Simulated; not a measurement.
# The complex V_Al-V_O in Al2O3 (R-3c) at charge −1

One charge state (−1) of a complex in Al2O3 (R-3c), run in a cell of 80 host atoms with 1 Al and 1 O taken out.

Program: an electronic-structure code. Level of theory: plane-wave PAW DFT, PBEsol; relaxation and single points of a defect supercell at fixed charge in a uniform background. Results are calculated unless marked as measured.

## (1) Starting point

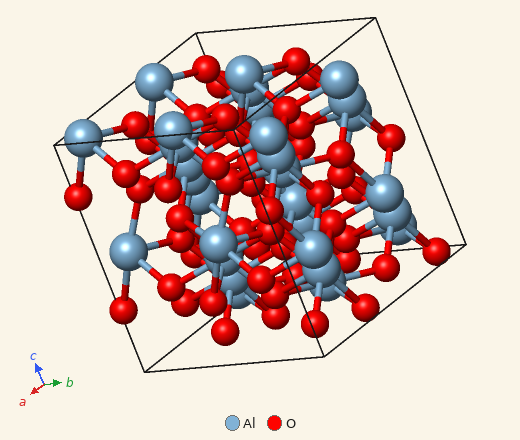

Start, viewed slightly off an axis; aluminium light blue, oxygen red. Some periodic images of atoms are drawn too.

The cell holds 78 atoms: 31 Al and 47 O. Its edges and angles: a = 10.280 Å, b = 10.280 Å, c = 10.280 Å, α = 55.3°, β = 55.3°, γ = 55.3°. It derives from Al2O3 (space group R-3c). Nearest the centre at fractional (0.526, 0.352, 0.449): O17 at 2.13 Å, O46 at 2.19 Å, O25 at 2.24 Å, Al51 at 2.24 Å, O19 at 2.24 Å, Al40 at 2.47 Å, Al52 at 2.69 Å, O15 at 2.75 Å. The cell carries charge −1.

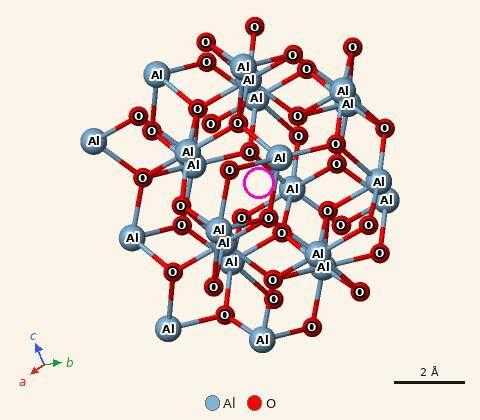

The atoms within 5 Å of the centre. A ring marks the centre wherever it is empty.

The host's dielectric constants go in as inputs: (3.30, 3.30, 3.26) for the electrons alone, (9.72, 9.72, 11.81) with the ions, computed on the host (DFPT, PBEsol).

The cell's shortest repeat is 9.5 Å.

The run is spin-polarised, with the moment locked to 2 μB.

## (2) Geometry, PBEsol

Each atom starts 0.05 Å or so off its site in a random direction. Forces are taken at one point at (¼, ¼, ¼). The cell holds 1 electron more than the neutral one, with a uniform background that keeps it neutral on the whole. The moment is locked at 2 μB to get this spin state; other moments, where tried, are runs of their own.

Input file qm1_M2.relax/input.yaml:

```yaml
crystal:
  lattice:
    - [4.77386743, 2.75619364, 8.67653806]
    - [-4.77386743, 2.75619364, 8.67653806]
    - [0.0, -5.51238729, 8.67653806]
  atoms:
    - { symbol: Al, position: [0.32396044, 0.32396044, 0.32396044] }
    - { symbol: Al, position: [0.07396044, 0.07396044, 0.07396044] }
    - { symbol: Al, position: [0.17603956, 0.17603956, 0.17603956] }
    - { symbol: O, position: [0.22207012, 0.02792988, 0.375] }
    - { symbol: O, position: [0.47207012, 0.125, 0.27792988] }
    - { symbol: O, position: [0.02792988, 0.375, 0.22207012] }
    - { symbol: O, position: [0.375, 0.22207012, 0.02792988] }
    - { symbol: O, position: [0.125, 0.27792988, 0.47207012] }
    - { symbol: O, position: [0.27792988, 0.47207012, 0.125] }
    - { symbol: Al, position: [0.32396044, 0.32396044, 0.82396044] }
    - { symbol: Al, position: [0.42603956, 0.42603956, 0.92603956] }
    - { symbol: Al, position: [0.07396044, 0.07396044, 0.57396044] }
    - { symbol: Al, position: [0.17603956, 0.17603956, 0.67603956] }
    - { symbol: O, position: [0.22207012, 0.02792988, 0.875] }
    - { symbol: O, position: [0.47207012, 0.125, 0.77792988] }
    - { symbol: O, position: [0.02792988, 0.375, 0.72207012] }
    - { symbol: O, position: [0.375, 0.22207012, 0.52792988] }
    - { symbol: O, position: [0.125, 0.27792988, 0.97207012] }
    - { symbol: O, position: [0.27792988, 0.47207012, 0.625] }
    - { symbol: Al, position: [0.32396044, 0.82396044, 0.32396044] }
    - { symbol: Al, position: [0.42603956, 0.92603956, 0.42603956] }
    - { symbol: Al, position: [0.07396044, 0.57396044, 0.07396044] }
    - { symbol: Al, position: [0.17603956, 0.67603956, 0.17603956] }
    - { symbol: O, position: [0.22207012, 0.52792988, 0.375] }
    - { symbol: O, position: [0.47207012, 0.625, 0.27792988] }
    - { symbol: O, position: [0.02792988, 0.875, 0.22207012] }
    - { symbol: O, position: [0.375, 0.72207012, 0.02792988] }
    - { symbol: O, position: [0.125, 0.77792988, 0.47207012] }
    - { symbol: O, position: [0.27792988, 0.97207012, 0.125] }
    - { symbol: Al, position: [0.32396044, 0.82396044, 0.82396044] }
    - { symbol: Al, position: [0.42603956, 0.92603956, 0.92603956] }
    - { symbol: Al, position: [0.07396044, 0.57396044, 0.57396044] }
    - { symbol: Al, position: [0.17603956, 0.67603956, 0.67603956] }
    - { symbol: O, position: [0.22207012, 0.52792988, 0.875] }
    - { symbol: O, position: [0.47207012, 0.625, 0.77792988] }
    - { symbol: O, position: [0.02792988, 0.875, 0.72207012] }
    - { symbol: O, position: [0.375, 0.72207012, 0.52792988] }
    - { symbol: O, position: [0.125, 0.77792988, 0.97207012] }
    - { symbol: O, position: [0.27792988, 0.97207012, 0.625] }
    - { symbol: Al, position: [0.82396044, 0.32396044, 0.32396044] }
    - { symbol: Al, position: [0.92603956, 0.42603956, 0.42603956] }
    - { symbol: Al, position: [0.57396044, 0.07396044, 0.07396044] }
    - { symbol: Al, position: [0.67603956, 0.17603956, 0.17603956] }
    - { symbol: O, position: [0.72207012, 0.02792988, 0.375] }
    - { symbol: O, position: [0.97207012, 0.125, 0.27792988] }
    - { symbol: O, position: [0.52792988, 0.375, 0.22207012] }
    - { symbol: O, position: [0.875, 0.22207012, 0.02792988] }
    - { symbol: O, position: [0.77792988, 0.47207012, 0.125] }
    - { symbol: Al, position: [0.82396044, 0.32396044, 0.82396044] }
    - { symbol: Al, position: [0.92603956, 0.42603956, 0.92603956] }
    - { symbol: Al, position: [0.57396044, 0.07396044, 0.57396044] }
    - { symbol: Al, position: [0.67603956, 0.17603956, 0.67603956] }
    - { symbol: O, position: [0.72207012, 0.02792988, 0.875] }
    - { symbol: O, position: [0.97207012, 0.125, 0.77792988] }
    - { symbol: O, position: [0.52792988, 0.375, 0.72207012] }
    - { symbol: O, position: [0.875, 0.22207012, 0.52792988] }
    - { symbol: O, position: [0.625, 0.27792988, 0.97207012] }
    - { symbol: O, position: [0.77792988, 0.47207012, 0.625] }
    - { symbol: Al, position: [0.82396044, 0.82396044, 0.32396044] }
    - { symbol: Al, position: [0.92603956, 0.92603956, 0.42603956] }
    - { symbol: Al, position: [0.57396044, 0.57396044, 0.07396044] }
    - { symbol: Al, position: [0.67603956, 0.67603956, 0.17603956] }
    - { symbol: O, position: [0.72207012, 0.52792988, 0.375] }
    - { symbol: O, position: [0.97207012, 0.625, 0.27792988] }
    - { symbol: O, position: [0.52792988, 0.875, 0.22207012] }
    - { symbol: O, position: [0.875, 0.72207012, 0.02792988] }
    - { symbol: O, position: [0.625, 0.77792988, 0.47207012] }
    - { symbol: O, position: [0.77792988, 0.97207012, 0.125] }
    - { symbol: Al, position: [0.82396044, 0.82396044, 0.82396044] }
    - { symbol: Al, position: [0.92603956, 0.92603956, 0.92603956] }
    - { symbol: Al, position: [0.57396044, 0.57396044, 0.57396044] }
    - { symbol: Al, position: [0.67603956, 0.67603956, 0.67603956] }
    - { symbol: O, position: [0.72207012, 0.52792988, 0.875] }
    - { symbol: O, position: [0.97207012, 0.625, 0.77792988] }
    - { symbol: O, position: [0.52792988, 0.875, 0.72207012] }
    - { symbol: O, position: [0.875, 0.72207012, 0.52792988] }
    - { symbol: O, position: [0.625, 0.77792988, 0.97207012] }
    - { symbol: O, position: [0.77792988, 0.97207012, 0.625] }
  host:
    repeats: [2, 2, 2]
    atoms:
      - { symbol: Al, position: [0.64792089, 0.64792089, 0.64792089] }
      - { symbol: Al, position: [0.85207911, 0.85207911, 0.85207911] }
      # ... 8 more atoms of the perfect host
total_charge: -1
basis:
  ecutwfc: 420
  xc_grid: 2
hamiltonian:
  xc: pbesol
kpoints:
  mp_grid: { grid: [1, 1, 1], shift: [0.25, 0.25, 0.25] }
magnetization:
  spin_polarized: true
  initial_magnetization: 2
  spin_locking: { lock_magnetization: hard }
scf:
  occupations: { method: fixed }
  max_iter: 60
output:
  forces: true
  charged_corrections:
    epsilon: [3.3, 3.3, 3.26]
    static_epsilon: [9.72, 9.72, 11.81]
    defect_position: [0.525524, 0.35206, 0.448988]
relax:
  f_tol: 0.02
  max_steps: 80
  random_displacement: { amplitude: 0.05, seed: 650 }
checkpoint:
  write: "../qm1_M2.relax.run"
  compress: false
  write_wavefunctions: true
  write_every: 100000
```

Run with:

```
$ dft run input.yaml --threads 4 --pin off --max-ram 6594MiB --backend cpu --events-out ev --progress --plain --runs-dir out
```

Numbers of over 12 decimals in the logs are rounded to 6 here.

The log of the run:

```text
[... repeated set-up lines and file paths are left out, and long positions are rounded to six places ...]
Engine: dft, aarch64-unknown-linux-gnu
Pseudopotentials: kind: paw
Pseudopotential: Al, paw, valence charge 3, recommended cutoff 420 eV (normal), Al.paw
Pseudopotential: O, paw, valence charge 6, recommended cutoff 420 eV (normal), O.paw
Functional definition: PBEsol
  exchange = pbesol_x
  correlation = pbesol_c
Crystal: 78 atoms, lattice volume = 684.980 Å³
Basis set: ecut = 420 eV, 13367 PW (Γ), exchange–correlation on 144×144×144 points (8 copies of the dense FFT grid, shifted against one another)
Bands: 267, of which v1, the nominal top of the filled ones, is band 188 counted from 1 (187 counted from 0)
Symmetry: 1 space group operations
k-points: 1
Non-local potential: Al, projectors of the file, l = 0: 2, l = 1: 2, l = 2: 1
Non-local potential: O, projectors of the file, l = 0: 2, l = 1: 2, l = 2: 1
PAW form: soft (Blöchl's): semilocal exchange-correlation on the pseudo side does not see the compensation charge
PAW frozen core: Al, regenerated for the run's functional, and the local potential with it (the file was generated under x = pbe(κ = 0.804, μ = 0.219515), c = pbe(β = 0.066725))
PAW frozen core: O, regenerated for the run's functional, and the local potential with it (the file was generated under x = pbe(κ = 0.804, μ = 0.219515), c = pbe(β = 0.066725))
PAW one-centre angular grid: Al, 110 points (default); XC on 64 Gauss nodes
PAW one-centre angular grid: O, 110 points (default); XC on 64 Gauss nodes
Initial density: superposition of atomic densities (chi_scale 0.1, normalization cell, long waves kept (reshape's long-wave potential 0.19 eV rms))
Starting moments: Σ|m| = 2 μB on 78 of 78 sites
Initial wavefunctions: pseudopotential atomic-orbital guess
Functional: x = pbesol(κ = 0.804, μ = 0.123457), c = pbesol(β = 0.046)
SCF iter   1: F=—  HF=-42744.018961 eV  |F-HF|=—  |Δ(HF+E_count)|=         —  Δρ=5.56e-2 (↑5.43e-2 ↓5.56e-2)  dr2=8.02e1  dr2_m=4.63e-1  M=2.000 μB ∫|m|=2.017 μB  β_m=0.30  ethr=3.10e-3  ⟨swp⟩=5.0  Hψ=1610  notcnv=0  defer=152
preconditioner: auto → Resta (q_TF=auto, 2.469 Å⁻¹)  ε∞=3.3  [insulator: Δε(μ)=0.162 eV  Ē_g=17.994 eV  n_scr=174 (ndim 8)  ℏωp=27.5 eV  f_vac=0.000  ε∞_Penn≈3.3]
spin=Collinear: Resta preconditioning applied to the charge; magnetization (m = ρ↑ − ρ↓) channel mixes plain (no charge-response kernel on spin).
SCF iter   2: F=—  HF=-42726.491869 eV  |F-HF|=—  |Δ(HF+E_count)|=    1.75e1  Δρ=3.37e-2 (↑2.74e-2 ↓3.37e-2)  dr2=2.33e1  dr2_m=6.74e-1  M=2.000 μB ∫|m|=2.032 μB  β_m=0.42  ethr=3.10e-3  ⟨swp⟩=2.5  Hψ=899  notcnv=0  defer=154
SCF iter   3: F=—  HF=-42723.228410 eV  |F-HF|=—  |Δ(HF+E_count)|=    3.26e0  Δρ=3.13e-2 (↑1.65e-2 ↓3.13e-2)  dr2=1.18e1  dr2_m=7.62e-1  M=2.000 μB ∫|m|=2.108 μB  β_m=0.38  ethr=3.10e-3  ⟨swp⟩=3.0  Hψ=850  notcnv=0  defer=152
SCF iter   4: F=—  HF=-42721.625630 eV  |F-HF|=—  |Δ(HF+E_count)|=    1.60e0  Δρ=2.13e-2 (↑1.03e-2 ↓2.13e-2)  dr2=4.67e0  dr2_m=4.71e-1  M=2.000 μB ∫|m|=2.099 μB  β_m=0.49  ethr=3.10e-3  ⟨swp⟩=2.0  Hψ=844  notcnv=0  defer=154
SCF iter   5: F=—  HF=-42721.404101 eV  |F-HF|=—  |Δ(HF+E_count)|=   2.22e-1  Δρ=2.01e-2 (↑7.14e-3 ↓2.01e-2)  dr2=4.36e0  dr2_m=5.07e-1  M=2.000 μB ∫|m|=2.116 μB  β_m=0.47  ethr=1.24e-3  ⟨swp⟩=2.0  Hψ=763  notcnv=0  defer=154
SCF iter   6: F=—  HF=-42721.042626 eV  |F-HF|=—  |Δ(HF+E_count)|=   3.61e-1  Δρ=1.16e-2 (↑3.05e-3 ↓1.16e-2)  dr2=1.32e0  dr2_m=1.67e-1  M=2.000 μB ∫|m|=2.085 μB  β_m=0.47  ethr=1.16e-3  ⟨swp⟩=2.0  Hψ=483  notcnv=0  defer=154
SCF iter   7: F=—  HF=-42720.997888 eV  |F-HF|=—  |Δ(HF+E_count)|=   4.47e-2  Δρ=1.01e-2 (↑1.22e-3 ↓1.01e-2)  dr2=9.67e-1  dr2_m=1.52e-1  M=2.000 μB ∫|m|=2.102 μB  β_m=0.37  ethr=3.52e-4  ⟨swp⟩=2.0  Hψ=492  notcnv=0  defer=154
SCF iter   8: F=—  HF=-42720.957498 eV  |F-HF|=—  |Δ(HF+E_count)|=   4.04e-2  Δρ=3.75e-3 (↑8.98e-4 ↓3.75e-3)  dr2=1.20e-1  dr2_m=2.41e-2  M=2.000 μB ∫|m|=2.089 μB  β_m=0.42  ethr=2.57e-4  ⟨swp⟩=2.0  Hψ=401  notcnv=0  defer=150
SCF iter   9: F=—  HF=-42720.979271 eV  |F-HF|=—  |Δ(HF+E_count)|=   2.18e-2  Δρ=1.59e-2 (↑4.52e-4 ↓1.59e-2)  dr2=2.15e0  dr2_m=3.93e-1  M=2.000 μB ∫|m|=2.098 μB  β_m=0.41  ethr=3.20e-5  ⟨swp⟩=2.0  Hψ=617  notcnv=0  defer=154  recentre
SCF iter  10: F=—  HF=-42720.965642 eV  |F-HF|=—  |Δ(HF+E_count)|=   1.36e-2  Δρ=4.65e-3 (↑3.16e-4 ↓4.65e-3)  dr2=1.83e-1  dr2_m=3.43e-2  M=2.000 μB ∫|m|=2.097 μB  β_m=0.38  ethr=3.20e-5  ⟨swp⟩=2.0  Hψ=620  notcnv=0  defer=154
SCF iter  11: F=—  HF=-42720.967692 eV  |F-HF|=—  |Δ(HF+E_count)|=   2.05e-3  Δρ=4.73e-3 (↑2.04e-4 ↓4.73e-3)  dr2=1.94e-1  dr2_m=3.47e-2  M=2.000 μB ∫|m|=2.097 μB  β_m=0.33  ethr=3.20e-5  ⟨swp⟩=2.0  Hψ=388  notcnv=0  defer=151
SCF iter  12: F=—  HF=-42720.961221 eV  |F-HF|=—  |Δ(HF+E_count)|=   6.47e-3  Δρ=3.67e-3 (↑1.01e-4 ↓3.67e-3)  dr2=1.15e-1  dr2_m=2.10e-2  M=2.000 μB ∫|m|=2.092 μB  β_m=0.40  ethr=3.20e-5  ⟨swp⟩=1.5  Hψ=386  notcnv=0  defer=149
SCF iter  13: F=—  HF=-42720.956879 eV  |F-HF|=—  |Δ(HF+E_count)|=   4.34e-3  Δρ=1.01e-3 (↑5.06e-5 ↓1.01e-3)  dr2=8.09e-3  dr2_m=1.63e-3  M=2.000 μB ∫|m|=2.084 μB  β_m=0.30  ethr=3.07e-5  ⟨swp⟩=1.5  Hψ=386  notcnv=0  defer=149
[...]
relax step   2: F+E_penalty+E_count = -42723.18124811 eV  Δ(F+E_penalty+E_count) = -2.224e0 eV  max|allowed force component| = 2.867e0 eV/Å  Δτ_max = 0.1204 Å  (15 SCF iters, dr2 threshold 1.00e-4 eV, accepted)
relax step   3: F+E_penalty+E_count = -42724.48405355 eV  Δ(F+E_penalty+E_count) = -1.303e0 eV  max|allowed force component| = 3.171e-1 eV/Å  Δτ_max = 0.1433 Å  (13 SCF iters, dr2 threshold 1.00e-4 eV, accepted)
relax step   4: F+E_penalty+E_count = -42724.51978059 eV  Δ(F+E_penalty+E_count) = -3.573e-2 eV  max|allowed force component| = 1.547e-1 eV/Å  Δτ_max = 0.0292 Å  (11 SCF iters, dr2 threshold 6.29e-6 eV, accepted)
relax step   5: F+E_penalty+E_count = -42724.52479781 eV  Δ(F+E_penalty+E_count) = -5.017e-3 eV  max|allowed force component| = 8.434e-2 eV/Å  Δτ_max = 0.0145 Å  (12 SCF iters, dr2 threshold 1.50e-6 eV, accepted)
relax step   6: F+E_penalty+E_count = -42724.52757149 eV  Δ(F+E_penalty+E_count) = -2.774e-3 eV  max|allowed force component| = 2.229e-2 eV/Å  Δτ_max = 0.0084 Å  (10 SCF iters, dr2 threshold 1.69e-6 eV, accepted)
[...]
relax step   7: F+E_penalty+E_count = -42724.52775877 eV  Δ(F+E_penalty+E_count) = -1.873e-4 eV  max|allowed force component| = 1.879e-2 eV/Å  Δτ_max = 0.0027 Å  (10 SCF iters, accepted)
NSCF: frozen V_eff on 1 k-points
the band table was solved once a step of the walk had ended and its energy, with any forces and stress, was formed, with the checks that follow a solve (2817 applications of the Hamiltonian). They found nothing against the state; [...]
SCF converged after 10 iterations
Stability checked in part: among states of this total moment the steps that led to this state did not find it unstable. No probe was made; neither looks for a lower state of another moment (fixed_total_moment; see scf.lower_state_search)
Magnetization: 2.0000 μB (189.0000 up, 187.0000 down)
Absolute magnetization: 2.0942 μB (∫|ρ↑−ρ↓|, with the PAW one-centre terms)
Spin contamination: 0.0032 ħ² per cell (⟨S²⟩ above its minimum at these occupations)
Per-site moments (μB) at R_I (Å): [(-0.000269073, 0.764030), (0.000240974, 0.763899), (0.000317378, 0.766323), [... 75 left out ...]
Free energy (F): -42724.527759 eV
Harris-Foulkes:  -42724.527759 eV  (|F-HF|=2.87e-9)
Internal energy: -42724.527759 eV  (E = F + TS)
E sigma→0 (E₀):  -42724.527759 eV
Fermi energy:    8.951096 (↑ 10.168236, ↓ 7.607230) eV
--- Per-component energies (eV) ---
  E_band       = 322.802441
  E_kinetic    = 9227.456743
  E_local      = -16269.750110  (includes V_loc(G=0)·N_el)
  E_nonlocal   = 2560.154630
  E_hartree    = 6025.660866
  E_xc         = -4736.677415
  E_vxc        = -5420.594046  (∫ρ·V_xc dr)
  E_paw        = -21288.128785  (= ΣΔE_a)
  E_vpaw       = -1825.905079  (= ΣTr[D̂ρ^β])
  E_aug_tail   = 0.118552  (compensation charges beyond the density's cutoff)
  E_ewald      = -18245.614083
  E_core_change = 2.251842  (= ΣΔE_core)
  E_smearing   = -0.000000  (= −TS)
  E_closure    = -0.000000  (closes the sum)
  E_deformation_potential = -18.072447  (in the stress; not in F)
  Σ components = -42724.527759   (vs F -42724.527759, Δ=0.00e0)
--- Forces (eV/Å), atoms counted from 1 ---
  atom   1  Al    -0.00367952    -0.00115268    -0.00502705
  atom   2  Al     0.00018689    -0.00171478     0.00394073
  [... 12 atoms left out ...]
  atom  15  O     -0.00398310    -0.00162246    -0.00114278
  [... 1 atom left out ...]
  atom  17  O     -0.00110578     0.00159187    -0.00099925
  [... 1 atom left out ...]
  atom  19  O     -0.00095942    -0.00131371     0.00799896
  [... 4 atoms left out ...]
  atom  24  O      0.00492867     0.00049363    -0.00176816
  atom  25  O     -0.00177833    -0.00062246     0.00337141
  [... 14 atoms left out ...]
  atom  40  Al     0.00050374    -0.00318942    -0.00387114
  [... 5 atoms left out ...]
  atom  46  O     -0.00308075    -0.00034297    -0.00307531
  [... 1 atom left out ...]
  atom  48  O     -0.00253495     0.00194588     0.00006196
  [... 2 atoms left out ...]
  atom  51  Al     0.00231915     0.00480808     0.00732780
  atom  52  Al     0.00182033    -0.00226197    -0.00265215
  [... 26 atoms left out ...]
  max |Σ_I F_I| component: 1.72e-5 eV/Å
--- Charged-cell corrections in eV (Makov–Payne, q = -1.000 e, ε = [9.720, 9.720, 11.810]) ---
  F (periodic)     = -42724.527759  (uncorrected; the corrections below are reported, never added to it)
  E_corr1          = +0.227441  (monopole, q²α_M/2ε̄L, of the cell on which ε is isotropic)
  F Makov-Payne    = -42724.300318  (F + E_corr1; no measured alignment; for a localised charge, not one spread in a band: unchecked)
  no potential alignment in this run, which stands beside a crystal: run the host's input off dft write-host-input, and read the two finished runs by dft place-levels (neither reads a slab, a wire or a sheet, whose cell leaves a vacuum)
--- Band table (eV) ---
  k-point 0 ↑: bands = ["-11.9317", "-11.4117", "-11.0490", "-10.9857", [... 259 left out ...] "20.0607", "20.1549", "20.2269", "20.2539"]
  k-point 0 ↓: bands = ["-11.9103", "-11.3890", "-11.0340", "-10.9701", [... 259 left out ...] "20.1073", "20.1802", "20.2450", "20.2863"]
--- Relaxed structure (7 steps of the walk, 7 accepted, 0 SCFs on fresh bases) ---
  F+E_penalty+E_count = -42724.52775877 eV   max|allowed force component| = 1.879e-2 eV/Å
  atoms:
    - { symbol: Al, position: [0.331614, 0.331682, 0.332408] }
    - { symbol: Al, position: [0.073754, 0.074640, 0.074114] }
    [... 12 atoms left out ...]
    - { symbol: O, position: [0.474732, 0.128063, 0.771950] }
    [... 1 atom left out ...]
    - { symbol: O, position: [0.372756, 0.209128, 0.534062] }
    [... 1 atom left out ...]
    - { symbol: O, position: [0.261937, 0.478156, 0.639983] }
    [... 4 atoms left out ...]
    - { symbol: O, position: [0.207997, 0.533299, 0.370806] }
    - { symbol: O, position: [0.475264, 0.641687, 0.262895] }
    [... 14 atoms left out ...]
    - { symbol: Al, position: [0.826950, 0.324880, 0.323312] }
    [... 5 atoms left out ...]
    - { symbol: O, position: [0.533511, 0.369857, 0.211960] }
    [... 1 atom left out ...]
    - { symbol: O, position: [0.778511, 0.470499, 0.126935] }
    [... 2 atoms left out ...]
    - { symbol: Al, position: [0.564124, 0.075730, 0.575560] }
    - { symbol: Al, position: [0.679328, 0.172359, 0.680791] }
    [... 26 atoms left out ...]
```

Elapsed: 2.5 min, on 4 threads of Arm Neoverse V2, shared host; peak memory 2.2 GiB.

(Continued in part 2 of 2.)

[Logs are printed without paths, hosts, clocks, repeated set-up lines and the standing remarks that a program may print on its own settings, such as how far it seeks lower states.]

[Hosts, paths, dates, database ids (printed as entryN), source tags and the programs' standing remarks are cut or masked in the printed files.]

[A defect's name tells the site on which it was built; relaxed atoms can leave that site.]

[For some hosts the program warned that the k-mesh of the response run may be too coarse for force constants and the static dielectric constant; such warnings are not shown here.]
